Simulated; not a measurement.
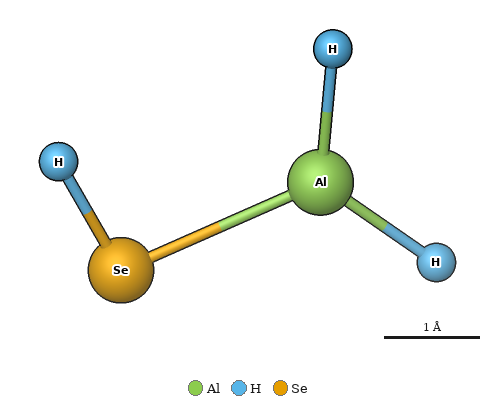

*The structure (ball-and-stick view, seen at a tilt). Sticks mark near contacts.*

Bond lengths as drawn: Al–H 1.58 Å, Al–Se 2.31 Å and H–Se 1.47 Å.

# Run report: AlH3Se, single-point calculation

AlH3Se, computed with RKS r2SCAN-D4/def2-TZVPP.

The geometry comes from this level: PBE0-D4/def2-TZVP.

**Output**
```
Functional definition: r2SCAN
  name "r2SCAN"
  cite "Furness, Kaplan, Ning, Perdew & Sun, J. Phys. Chem. Lett. 11, 8208 (2020) doi:10.1021/acs.jpclett.0c02405"
  cite "Furness, Kaplan, Ning, Perdew & Sun, J. Phys. Chem. Lett. 11, 9248 (2020) doi:10.1021/acs.jpclett.0c03077"
  parent r2scan
  parameter k0 = 0.174
  parameter k1 = 0.065
  parameter a1 = 4.9479
  exchange = r2scan_x(k0 = k0, k1 = k1, a1 = a1)
  correlation = r2scan_c
833 factors; their error is unknown
mean field evaluation 1: about -71994.5152 eV, gradient 1.5e1 eV
mean field evaluation 2: about -71995.0056 eV, gradient 1.0e1 eV
mean field evaluation 4: about -71995.3075 eV, gradient 5.3e-1 eV
mean field evaluation 8: about -71995.2760 eV, gradient 1.7e-1 eV
mean field -71995.27606102 eV, -2645.7775950918 hartree, gradient 5.6e-5 eV, S^2 0.000000; 0 other end points of the search recorded, 0 dependent functions left out
reference -71995.27607259 eV, -2645.7775955167 hartree; 25, 25 occupied and 107, 107 virtual orbitals, 833 factors
Total energy: -71995.29255211 eV, -2645.7782011281 hartree
```

The run was set up as follows.

**Input file**
```yaml
crystal:
  periodic: [false, false, false]
  atoms:
    - {symbol: Al, position_ang: [-0.749656, 0.698862, 0.023759]}
    - {symbol: H, position_ang: [-1.463529, 0.563791, -1.378915]}
    - {symbol: H, position_ang: [0.021376, 1.987474, 0.515136]}
    - {symbol: Se, position_ang: [-0.869311, -1.144257, 1.418070]}
    - {symbol: H, position_ang: [-0.095267, -0.470671, 2.469145]}
basis:
  gaussian: {orbitals: def2-TZVPP}
hamiltonian: {xc: r2scan, dispersion: d4}
```

Launched with:
```bash
dft run in.yaml --threads 4 --pin off --events-out ev --progress --plain --max-ram 9574MiB
```

**Summary**

```json
{"quantity": "outcome", "value": "converged"}
{"quantity": "total energy", "value": "−71995.2926 eV"}
{"quantity": "mean-field energy", "value": "−71995.2761 eV"}
{"quantity": "dispersion energy", "value": "−0.0165 eV"}
{"quantity": "SCF solution under orbital rotations", "value": "stable"}
{"quantity": "hardware", "value": "4 threads of Intel Xeon, 163 GiB of memory available, shared host"}
{"quantity": "wall time", "value": "0.95 s (CPU time 2.9 s)"}
{"quantity": "peak memory", "value": "0.43 GiB"}
```
